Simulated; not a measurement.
# TiS2 (P-3m1): zone-centre modes under pressure

Wanted: Grüneisen parameters and pressure coefficients of the modes of TiS2 (P-3m1).

Program: an electronic-structure code. Level of theory: DFT PBE+D3(BJ), scalar-relativistic, plane waves, PAW; PAW set soft_1. Results are calculated unless marked as measured.

The database entry behind the starting cell is an old determination (1949), so it need not match the best structure at ambient conditions.

## Step 1: The structure

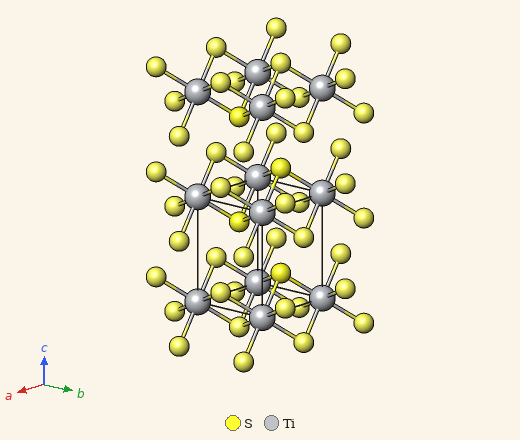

The starting structure, seen from a free direction (sulfur yellow, titanium light grey). 1×1×2 cells are drawn. Some periodic images of atoms are drawn too.

## Step 2: Bringing the structure to rest

The cell and atoms are relaxed, since residual forces and stress would shift the frequencies.

Contents of input.yaml:

```yaml
crystal:
  lattice:
    - [3.412, 0.0, 0.0]
    - [-1.706, 2.9548786777, 0.0]
    - [0.0, 0.0, 5.695]
  atoms:
    - { symbol: S, position: [0.33333333, 0.66666667, 0.25] }
    - { symbol: S, position: [0.66666667, 0.33333333, 0.75] }
    - { symbol: Ti, position: [0.0, 0.0, 0.0] }
kpoints:
  mp_grid: { grid: [15, 15, 8] }
hamiltonian:
  xc: pbe
  dispersion: d3bj
  pseudopotentials: { kind: paw, paw: { folder: soft_1 } }
scf:
  occupations: { method: gaussian, width: 0.1 }
output:
  forces: true
  stress: true
  eigenvalues: true
  write_density: true
  write_potential: true
  elf: true
  volumetric_format: npy
relax:
  adjacent_minimum: "off"
  f_tol: 0.005
  max_steps: 80
  cell: { stress_tol: 0.05 }
```

On the command line:

```
dft run input.yaml --threads 4 --pin off --max-ram 10240MiB --backend cpu --events-out ev --progress --plain --runs-dir out
```

Numbers of over 12 decimals in the logs are rounded to 6 here.

Log:

```text
Engine: dft, x86_64-unknown-linux-gnu
Pseudopotentials: kind: paw
Pseudopotential: S, paw, valence charge 6, recommended cutoff 420 eV (normal), soft_1/S.paw
Pseudopotential: Ti, paw, valence charge 12, recommended cutoff 420 eV (normal), soft_1/Ti.paw
Functional definition: PBE
  parameter kappa = 0.804
  parameter beta = 0.066725
  exchange = pbe_x(kappa = kappa, mu = beta*pi^2/3)
  correlation = pbe_c(beta = beta)
Crystal: 3 atoms, lattice volume = 57.417 Å³
Basis set: ecut = 420 eV, 1123 PW (Γ), exchange–correlation on 48×48×80 points (8 copies of the dense FFT grid, shifted against one another)
Bands: 16, of which v1, the nominal top of the filled ones, is band 12 counted from 1 (11 counted from 0)
Symmetry: 12 space group operations
Space group: P-3m1 (ITA 164), of the structure as read, at distance tolerance 3.9e-5 Å
k-points: 192 of 1800
Non-local potential: S, projectors of the file, l = 0: 2, l = 1: 2, l = 2: 1
Non-local potential: Ti, projectors of the file, l = 0: 3, l = 1: 2, l = 2: 3, l = 3: 1
PAW form: soft (Blöchl's): semilocal exchange-correlation on the pseudo side does not see the compensation charge
PAW one-centre angular grid: S, 110 points (default); XC on 64 Gauss nodes
PAW one-centre angular grid: Ti, 590 points (default); XC on 64 Gauss nodes
Initial density: superposition of atomic densities (chi_scale 0.1, normalization cell, long waves kept (reshape's long-wave potential 0.06 eV rms))
Initial wavefunctions: pseudopotential atomic-orbital guess
Functional: x = pbe(κ = 0.804, μ = 0.219515), c = pbe(β = 0.066725)
SCF iter   1: F=—  HF=-4310.342145 eV  |F-HF|=—  |Δ(HF+E_count)|=         —  Δρ=8.29e-2  dr2=1.23e1  ethr=3.10e-3  ⟨swp⟩=6.0  Hψ=17564  notcnv=0
preconditioner: auto → Kerker (q_TF=auto, 2.359 Å⁻¹)  [metal: Δε(μ)=0.024 eV  Ē_g=6.387 eV  σ=0.100 eV  W_gap=0.13  n_scr=10 (ndim 8)  ℏωp=19.6 eV  f_vac=0.000  D(μ)=1.56/eV (n_scr^D=10)]
SCF iter   2: F=—  HF=-4309.388539 eV  |F-HF|=—  |Δ(HF+E_count)|=   9.54e-1  Δρ=4.27e-2  dr2=4.05e0  ethr=3.10e-3  ⟨swp⟩=2.7  Hψ=5515  notcnv=0
SCF iter   3: F=—  HF=-4308.837952 eV  |F-HF|=—  |Δ(HF+E_count)|=   5.51e-1  Δρ=9.31e-3  dr2=1.75e-1  ethr=3.10e-3  ⟨swp⟩=3.0  Hψ=5308  notcnv=0  defer=1
SCF iter   4: F=—  HF=-4308.815867 eV  |F-HF|=—  |Δ(HF+E_count)|=   2.21e-2  Δρ=3.64e-3  dr2=1.53e-2  ethr=7.30e-4  ⟨swp⟩=2.1  Hψ=5040  notcnv=0
SCF iter   5: F=—  HF=-4308.817965 eV  |F-HF|=—  |Δ(HF+E_count)|=   2.10e-3  Δρ=1.54e-3  dr2=2.05e-3  ethr=6.37e-5  ⟨swp⟩=2.0  Hψ=4991  notcnv=0
SCF iter   6: F=—  HF=-4308.818780 eV  |F-HF|=—  |Δ(HF+E_count)|=   8.15e-4  Δρ=4.53e-4  dr2=1.66e-4  ethr=8.54e-6  ⟨swp⟩=2.0  Hψ=4262  notcnv=0
SCF iter   7: F=—  HF=-4308.818847 eV  |F-HF|=—  |Δ(HF+E_count)|=   6.65e-5  Δρ=9.55e-5  dr2=7.84e-6  ethr=6.93e-7  ⟨swp⟩=2.5  Hψ=4922  notcnv=0
SCF iter   8: F=—  HF=-4308.818872 eV  |F-HF|=—  |Δ(HF+E_count)|=   2.49e-5  Δρ=2.24e-5  dr2=3.68e-7  ethr=3.27e-8  ⟨swp⟩=2.2  Hψ=4574  notcnv=0
SCF iter   9: F=-4308.818872 eV  HF=-4308.818872 eV  |F-HF|=2.50e-8  |Δ(HF+E_count)|=   4.64e-7  Δρ=8.31e-6  dr2=5.93e-8  ethr=4.17e-10  ⟨swp⟩=12.1  Hψ=24242  notcnv=0
SCF 1 converged in 9 iterations: F = -4308.818872 eV  dr2 = 5.93e-8
  greatest PAW one-centre occupation: 0.999 electrons in one spin orbital (limit 2), on the Ti atom at site 2 (counted from 0), in its partial waves of l = 0
relax step   1: F+E_penalty+E_count = -4308.81887233 eV  Δ(F+E_penalty+E_count) = +0.000e0 eV  max|allowed force component| = 1.301e-1 eV/Å  Δτ_max = 0.0000 Å  P = -2.914 GPa  Ω = 57.417 Å³  (9 SCF iters, dr2 threshold 1.00e-7 eV, accepted)
Crystal: 3 atoms, lattice volume = 53.110 Å³
Basis set: ecut = 420 eV, 1051 PW (Γ), exchange–correlation on 48×48×80 points (8 copies of the dense FFT grid, shifted against one another)
Initial density: handed on by an earlier stage of this run
Initial wavefunctions: those handed on with the density
iter 1 solved again at ethr=1.13e-3 eV; its pass at ethr=3.10e-3 eV (dr2=2.70e-1 eV) is discarded
SCF iter   1: F=—  HF=-4308.874175 eV  |F-HF|=—  |Δ(HF+E_count)|=         —  Δρ=1.28e-2  dr2=2.72e-1  ethr=1.13e-3  ⟨swp⟩=1.0  Hψ=21607  notcnv=0
preconditioner: auto → Kerker (q_TF=auto, 2.390 Å⁻¹)  [metal: Δε(μ)=0.031 eV  Ē_g=7.090 eV  σ=0.100 eV  W_gap=0.18  n_scr=10 (ndim 8)  ℏωp=20.4 eV  f_vac=0.000  D(μ)=0.58/eV (n_scr^D=2)]
SCF iter   2: F=—  HF=-4308.849787 eV  |F-HF|=—  |Δ(HF+E_count)|=   2.44e-2  Δρ=6.60e-3  dr2=9.06e-2  ethr=1.13e-3  ⟨swp⟩=2.0  Hψ=3810  notcnv=0
SCF iter   3: F=—  HF=-4308.836782 eV  |F-HF|=—  |Δ(HF+E_count)|=   1.30e-2  Δρ=1.25e-3  dr2=2.15e-3  ethr=3.78e-4  ⟨swp⟩=2.3  Hψ=3874  notcnv=0
SCF iter   4: F=—  HF=-4308.836878 eV  |F-HF|=—  |Δ(HF+E_count)|=   9.61e-5  Δρ=4.43e-4  dr2=1.81e-4  ethr=8.97e-6  ⟨swp⟩=2.4  Hψ=4406  notcnv=0
SCF iter   5: F=—  HF=-4308.836911 eV  |F-HF|=—  |Δ(HF+E_count)|=   3.26e-5  Δρ=1.10e-4  dr2=1.31e-5  ethr=7.52e-7  ⟨swp⟩=2.1  Hψ=4432  notcnv=0
SCF iter   6: F=—  HF=-4308.836920 eV  |F-HF|=—  |Δ(HF+E_count)|=   8.87e-6  Δρ=2.90e-5  dr2=7.50e-7  ethr=5.47e-8  ⟨swp⟩=2.0  Hψ=4483  notcnv=0
SCF iter   7: F=-4308.836921 eV  HF=-4308.836921 eV  |F-HF|=7.69e-8  |Δ(HF+E_count)|=   7.49e-7  Δρ=9.53e-6  dr2=6.58e-8  ethr=1.25e-9  ⟨swp⟩=12.5  Hψ=24809  notcnv=0
SCF 2 converged in 7 iterations: F = -4308.836921 eV  dr2 = 6.58e-8
relax step   2: F+E_penalty+E_count = -4308.83692074 eV  Δ(F+E_penalty+E_count) = -1.805e-2 eV  max|allowed force component| = 2.388e-1 eV/Å  Δτ_max = 0.0778 Å  P = -0.129 GPa  Ω = 53.110 Å³  energy of the carried Pulay correction = +7.929e-4 eV  (7 SCF iters, dr2 threshold 3.00e-7 eV, accepted)
Crystal: 3 atoms, lattice volume = 54.263 Å³
Basis set: ecut = 420 eV, 1099 PW (Γ), exchange–correlation on 48×48×80 points (8 copies of the dense FFT grid, shifted against one another)
iter 1 solved again at ethr=9.13e-5 eV; its pass at ethr=3.10e-3 eV (dr2=2.19e-2 eV) is discarded
SCF iter   1: F=—  HF=-4308.847245 eV  |F-HF|=—  |Δ(HF+E_count)|=         —  Δρ=3.68e-3  dr2=2.12e-2  ethr=9.13e-5  ⟨swp⟩=1.1  Hψ=22036  notcnv=0
preconditioner: auto → Kerker (q_TF=auto, 2.381 Å⁻¹)  [metal: Δε(μ)=0.043 eV  Ē_g=7.208 eV  σ=0.100 eV  W_gap=0.23  n_scr=10 (ndim 8)  ℏωp=20.2 eV  f_vac=0.004  D(μ)=0.40/eV (n_scr^D=2)]
SCF iter   2: F=—  HF=-4308.845192 eV  |F-HF|=—  |Δ(HF+E_count)|=   2.05e-3  Δρ=1.89e-3  dr2=6.88e-3  ethr=8.84e-5  ⟨swp⟩=1.0  Hψ=3072  notcnv=0
SCF iter   3: F=—  HF=-4308.844154 eV  |F-HF|=—  |Δ(HF+E_count)|=   1.04e-3  Δρ=4.03e-4  dr2=2.19e-4  ethr=2.87e-5  ⟨swp⟩=2.3  Hψ=3964  notcnv=0
SCF iter   4: F=—  HF=-4308.844143 eV  |F-HF|=—  |Δ(HF+E_count)|=   1.13e-5  Δρ=1.28e-4  dr2=2.07e-5  ethr=9.11e-7  ⟨swp⟩=2.3  Hψ=4342  notcnv=0
SCF iter   5: F=—  HF=-4308.844151 eV  |F-HF|=—  |Δ(HF+E_count)|=   7.85e-6  Δρ=3.26e-5  dr2=9.28e-7  ethr=8.63e-8  ⟨swp⟩=2.0  Hψ=4416  notcnv=0
SCF iter   6: F=-4308.844152 eV  HF=-4308.844152 eV  |F-HF|=7.95e-8  |Δ(HF+E_count)|=   8.03e-7  Δρ=1.02e-5  dr2=8.26e-8  ethr=1.25e-9  ⟨swp⟩=12.8  Hψ=25499  notcnv=0
SCF 3 converged in 6 iterations: F = -4308.844152 eV  dr2 = 8.26e-8
relax step   3: F+E_penalty+E_count = -4308.84415162 eV  Δ(F+E_penalty+E_count) = -7.231e-3 eV  max|allowed force component| = 4.337e-2 eV/Å  Δτ_max = 0.0392 Å  P = +0.158 GPa  Ω = 54.263 Å³  energy of the carried Pulay correction = +5.746e-4 eV  (6 SCF iters, dr2 threshold 3.00e-7 eV, accepted)
[...]
relax step   4: F+E_penalty+E_count = -4308.84478563 eV  Δ(F+E_penalty+E_count) = -6.340e-4 eV  max|allowed force component| = 2.705e-3 eV/Å  Δτ_max = 0.0097 Å  P = -0.033 GPa  Ω = 54.036 Å³  energy of the carried Pulay correction = +6.173e-4 eV  (6 SCF iters, dr2 threshold 1.70e-7 eV, accepted)
[...]
relax step   5: F+E_penalty+E_count = -4308.84480393 eV  Δ(F+E_penalty+E_count) = -1.830e-5 eV  max|allowed force component| = 2.841e-4 eV/Å  Δτ_max = 0.0010 Å  P = +0.001 GPa  Ω = 53.986 Å³  energy of the carried Pulay correction = +6.267e-4 eV  (6 SCF iters, dr2 threshold 1.29e-8 eV, accepted)
Initial wavefunctions: pseudopotential atomic-orbital guess (no wavefunctions were taken with the density)
iter 1 solved again at ethr=9.17e-7 eV; its pass at ethr=3.10e-3 eV (dr2=2.20e-4 eV) is discarded
SCF iter   1: F=—  HF=-4308.844124 eV  |F-HF|=—  |Δ(HF+E_count)|=         —  Δρ=6.42e-5  dr2=2.89e-7  ethr=9.17e-7  ⟨swp⟩=3.8  Hψ=26339  notcnv=0
eigensolver tolerance schedule: the retry pair's looser diagonalisation over-reported the residual by 760.81 of it (diagonalisation noise at 0.29 of the residual, at the tolerance the schedule requests for it); recorded, not acted on — ethr = c·dr2/N_el stays at c = 1.0e-1
preconditioner: auto → Kerker (q_TF=auto, 2.383 Å⁻¹)  [metal: Δε(μ)=0.040 eV  Ē_g=7.173 eV  σ=0.100 eV  W_gap=0.22  n_scr=10 (ndim 8)  ℏωp=20.2 eV  f_vac=0.003  D(μ)=0.41/eV (n_scr^D=2)]
SCF iter   2: F=—  HF=-4308.844095 eV  |F-HF|=—  |Δ(HF+E_count)|=   2.99e-5  Δρ=3.51e-5  dr2=1.10e-7  ethr=1.20e-9  ⟨swp⟩=2.8  Hψ=5753  notcnv=0
SCF iter   3: F=—  HF=-4308.844095 eV  |F-HF|=—  |Δ(HF+E_count)|=   3.54e-7  Δρ=3.38e-6  dr2=1.79e-9  ethr=4.60e-10  ⟨swp⟩=2.0  Hψ=4958  notcnv=0
SCF iter   4: F=—  HF=-4308.844095 eV  |F-HF|=—  |Δ(HF+E_count)|=   2.85e-9  Δρ=9.66e-7  dr2=5.61e-10  ethr=7.47e-12  ⟨swp⟩=2.2  Hψ=5237  notcnv=0
SCF iter   5: F=—  HF=-4308.844095 eV  |F-HF|=—  |Δ(HF+E_count)|=  7.09e-11  Δρ=2.77e-7  dr2=5.24e-11  ethr=2.34e-12  ⟨swp⟩=2.0  Hψ=4328  notcnv=0
SCF iter   6: F=-4308.844095 eV  HF=-4308.844095 eV  |F-HF|=1.82e-12  |Δ(HF+E_count)|=    0.00e0  Δρ=4.70e-8  dr2=2.01e-12  ethr=1.00e-12  ⟨swp⟩=6.5  Hψ=13666  notcnv=0
SCF 6 converged in 6 iterations: F = -4308.844095 eV  dr2 = 2.01e-12
relax step   6: F+E_penalty+E_count = -4308.84409490 eV  Δ(F+E_penalty+E_count) = +7.090e-4 eV  max|allowed force component| = 3.152e-5 eV/Å  Δτ_max = 0.0000 Å  P = +0.009 GPa  Ω = 53.986 Å³  stress off target by 9.75e-3 GPa  SCF on the basis re-selected at this cell (its energy is not comparable with the rows above)  (6 SCF iters)
basis re-selected at this cell: Δ(F+E_penalty+E_count) = +7.090e-4 eV, ΔP = +0.008 GPa vs the last step (what re-selecting the basis moved, of the pressure what is left beyond the Pulay correction that the steps carried, after the strain that the cell walked since its last selection, with what the two solves' SCF thresholds leave and, on support functions, any second-order correction that the steps lacked; it is no m [...]
SCF converged after 6 iterations
Free energy (F): -4308.844095 eV
Harris-Foulkes:  -4308.844095 eV  (|F-HF|=1.82e-12)
Internal energy: -4308.842033 eV  (E = F + TS)
E sigma→0 (E₀):  -4308.843064 eV
Entropy (-TS):   -0.002062 eV (-0.687 meV/atom)
Fermi energy:    8.640819 eV
--- Per-component energies (eV) ---
  E_band       = -195.435658
  E_kinetic    = 491.793470
  E_local      = -1542.584801  (includes V_loc(G=0)·N_el)
  E_nonlocal   = 128.243649
  E_hartree    = 615.126329
  E_xc         = -294.962321
  E_vxc        = -312.217706  (∫ρ·V_xc dr)
  E_paw        = -2257.972117  (= ΣΔE_a)
  E_vpaw       = -190.922853  (= ΣTr[D̂ρ^β])
  E_aug_tail   = -0.000072  (compensation charges beyond the density's cutoff)
  E_ewald      = -1447.256359
  E_disp       = -1.229810  (pairwise vdW)
  E_smearing   = -0.002062  (= −TS)
  E_closure    = 0.000000  (closes the sum)
  Σ components = -4308.844095   (vs F -4308.844095, Δ=0.00e0)
--- Forces (eV/Å), atoms counted from 1 ---
  atom   1  S      0.00000000    -0.00000000    -0.00003152
  atom   2  S     -0.00000000     0.00000000     0.00003152
  atom   3  Ti     0.00000000     0.00000000     0.00000000
  max |Σ_I F_I| component: 4.63e-18 eV/Å
--- Stress (GPa, compression-positive) ---
        0.009749       0.000000      -0.000000
        0.000000       0.009749       0.000000
       -0.000000       0.000000       0.008843
  P = ⅓ Tr σ = 0.0094 GPa (0.094 kbar)
--- Band table (eV; the first three rows and the last of 192) ---
  k-point 0: bands = [... 8 lower, 5.8578, 8.8078, 8.8078, 8.8163, 9.1882, 9.1882, 9.5278, 12.1178]
  k-point 1: bands = [... 8 lower, 5.8671, 8.3256, 8.7671, 8.7671, 9.1852, 9.1852, 9.7940, 12.1809]
  k-point 2: bands = [... 8 lower, 5.8901, 7.4573, 8.6733, 8.6733, 9.1762, 9.1762, 10.0646, 12.3329]
  k-point 191: bands = [... 8 lower, 4.7811, 5.3589, 6.4137, 6.4137, 9.9488, 10.1466, 10.1466, 12.5241]
--- Relaxed structure (5 steps of the walk, 5 accepted, 1 SCFs on fresh bases) ---
  F+E_penalty+E_count = -4308.84409490 eV   max|allowed force component| = 3.152e-5 eV/Å   (the final SCF, on the basis selected at the relaxed cell)
  cell:  # Å, volume = 53.9860 Å³
    - [3.360386, 0, -1.7342862951976704e-17]
    - [-1.680193, 2.910180, 8.67143147598836e-18]
    - [-2.894712910659915e-17, 0, 5.520416]
  atoms:
    - { symbol: S, position: [0.333333, 0.666667, 0.258667] }
    - { symbol: S, position: [0.666667, 0.333333, 0.741333] }
    - { symbol: Ti, position: [0, 0, 0.0] }
```

The job ended after 16 s (4 threads of Intel Xeon at 2.70GHz, shared host; peak memory 0.53 GiB; 57 s of CPU time).

The steps of the relaxation:

| step | energy less that of the first step (eV) | largest force component (eV/Å) | pressure (GPa) | volume (Å³) |
| --- | --- | --- | --- | --- |
| 1 | 0.0000 | 0.1301 | -2.91 | 57.42 |
| 2 | -0.0180 | 0.2388 | -0.13 | 53.11 |
| 3 | -0.0253 | 0.0434 | 0.16 | 54.26 |
| 4 | -0.0259 | 0.0027 | -0.03 | 54.04 |
| 5 | -0.0259 | 0.0003 | 0.00 | 53.99 |
| 6* | -0.0252 | 0.0000 | 0.01 | 53.99 |

Relaxation steps marked * repeat the geometry before them on a plane-wave basis chosen anew for their cell, so energy and pressure can jump there.

The run keeps the 12 symmetry operations that it works with, so distortions that break them were not tested.

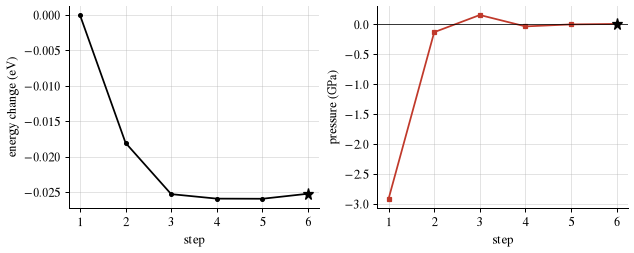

Energy and pressure along the relaxation. Stars mark steps on a basis chosen anew.

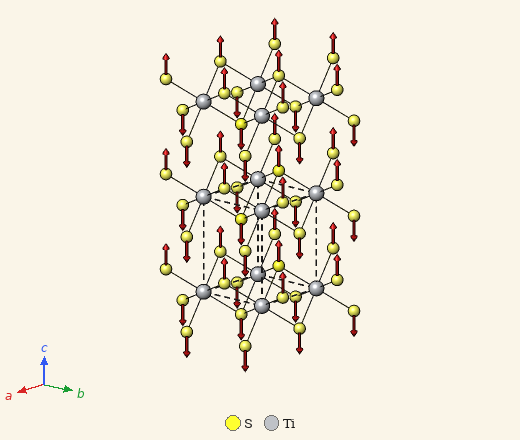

Displacements in the relaxation, exaggerated, measured against the changing cell; the longest in the cell stands for 0.05 Å. 1×1×2 cells are drawn. Some periodic images of atoms are drawn too.

| conventional cell, symmetrised | before | after | change |
| --- | --- | --- | --- |
| a (Å) | 3.412 | 3.360 | -1.5 % |
| b (Å) | 3.412 | 3.360 | -1.5 % |
| c (Å) | 5.695 | 5.520 | -3.1 % |
| volume (Å³/atom) | 19.14 | 18.00 | -6.0 % |

The atoms that moved most (Å, as changes of fractional coordinates times the final cell):

| atom | dx | dy | dz | length |
| --- | --- | --- | --- | --- |
| S1 | 0.000 | 0.000 | 0.048 | 0.048 |
| S2 | 0.000 | 0.000 | -0.048 | 0.048 |

The relaxed structure:

```cif
data_structure
_symmetry_space_group_name_H-M 'P 1'
_symmetry_Int_Tables_number 1
_cell_length_a 3.3604
_cell_length_b 3.3604
_cell_length_c 5.5204
_cell_angle_alpha 90.000
_cell_angle_beta 90.000
_cell_angle_gamma 120.000
_cell_volume 53.99
loop_
_atom_site_label
_atom_site_type_symbol
_atom_site_fract_x
_atom_site_fract_y
_atom_site_fract_z
_atom_site_occupancy
S1 S 0.33333 0.66667 0.25867 1
S2 S 0.66667 0.33333 0.74133 1
Ti3 Ti 0.00000 0.00000 0.00000 1
```

This step gave:

* pressure: 0.009447 GPa
* volume per atom: 18.00 Å³
* gap on the k-mesh: 0 eV

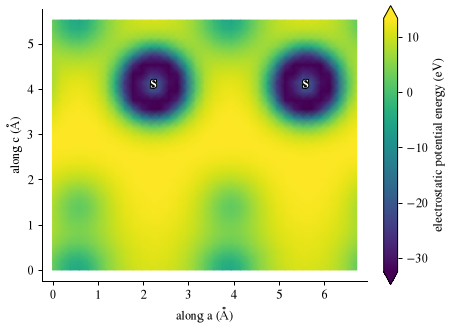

Electrostatic potential energy in the ac plane at fractional y = 0.333, with atoms of S within 0.2 Å of it. With pseudopotentials it is smooth inside the atoms' cores, unlike the true potential.

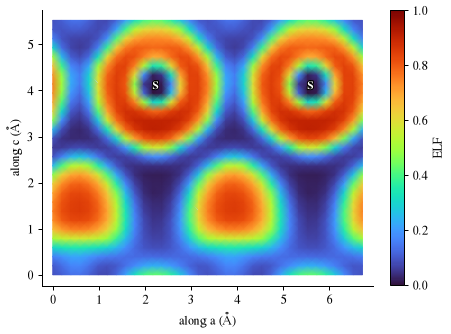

ELF in the ac plane at fractional y = 0.333, with atoms of S within 0.2 Å of it. It is the smooth field of the valence electrons, not physical close to the nuclei.

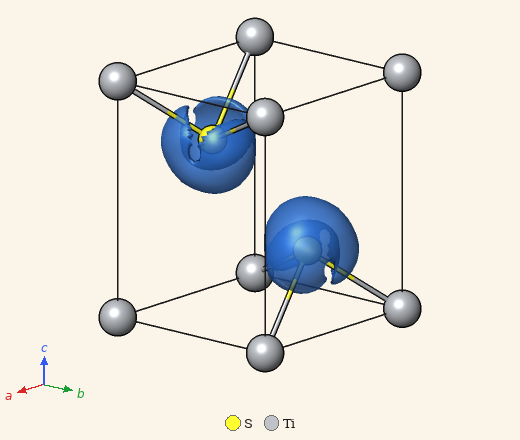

Surface of ELF = 0.83. Bonds to atoms that aren't drawn are left out.

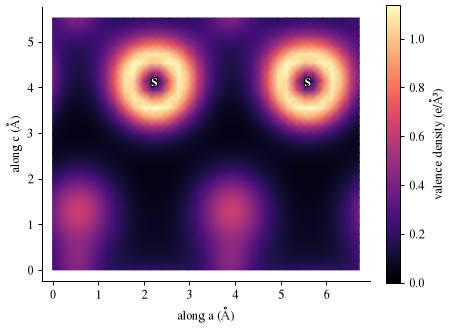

Valence density in the ac plane at fractional y = 0.333, with atoms of S within 0.2 Å of it. It is the smooth field of the valence electrons, not physical close to the nuclei.

In this step the volume went from 19.14 to 18.00 Å³/atom.

## Step 3: Tight relaxation

Phonons need small forces and stress, so the relaxation is finished with tight tolerances on 15×15×8 k points.

input.yaml, the sections that differ from step 2:

```yaml
crystal:
  lattice:
    - [3.3603863725, 0.0, 0.0]
    - [-1.6801931862, 2.9101799651, 0.0]
    - [0.0, 0.0, 5.5204162119]
  atoms:
    - { symbol: S, position: [0.3333333333, 0.6666666667, 0.2586673041] }
    - { symbol: S, position: [0.6666666667, 0.3333333333, 0.7413326959] }
    - { symbol: Ti, position: [0.0, 0.0, 0.0] }
scf:
  occupations: { method: methfessel_paxton, width: 0.2 }
output:
  forces: true
  stress: true
  eigenvalues: true
relax:
  adjacent_minimum: "off"
  f_tol: 0.001
  max_steps: 60
  cell: { stress_tol: 0.01 }
# kpoints, hamiltonian: as in step 2
```

Log:

```text
[...]
Crystal: 3 atoms, lattice volume = 53.986 Å³
Basis set: ecut = 420 eV, 1099 PW (Γ), exchange–correlation on 48×48×80 points (8 copies of the dense FFT grid, shifted against one another)
Bands: 16, of which v1, the nominal top of the filled ones, is band 12 counted from 1 (11 counted from 0)
Symmetry: 12 space group operations
[...]
k-points: 192 of 1800
[...]
--- Relaxed structure (3 steps of the walk, 3 accepted, 1 SCFs on fresh bases) ---
[...]
cell:  # Å, volume = 54.0182 Å³
    - [3.360558, -2.8868998819205415e-11, 1.0169929143463397e-19]
    - [-1.680279, 2.910329, 0]
    - [1.6707079333890496e-19, 0, 5.523144]
  atoms:
    - { symbol: S, position: [0.333333, 0.666667, 0.258519] }
    - { symbol: S, position: [0.666667, 0.333333, 0.741481] }
    - { symbol: Ti, position: [0, 0, 0] }
[key lines of the parts left out:]
SCF converged after 7 iterations
Free energy (F): -4308.842336 eV
Fermi energy:    8.634767 eV
P = ⅓ Tr σ = 0.0020 GPa (0.020 kbar)
```

Elapsed: 9.6 s, on 4 threads; peak memory 0.51 GiB.

Little changed from the start: no atom moved by 0.005 Å and no cell edge by 0.1 %.

Numbers from this step:

```yaml
pressure: 0.001986 GPa
volume_per_atom: 18.01 Å³
```

The largest force component left is 0.32 meV/Å and the pressure is 0.002 GPa, within the tolerances set. The cell now holds 18.01 Å³/atom.

(Continued in part 2 of 3.)

[Logs are printed without paths, hosts, clocks, repeated set-up lines and the standing remarks that a program may print on its own settings, such as how far it seeks lower states.]

[Hosts, paths, dates, database ids (printed as entryN), source tags and the programs' standing remarks are cut or masked in the printed files.]
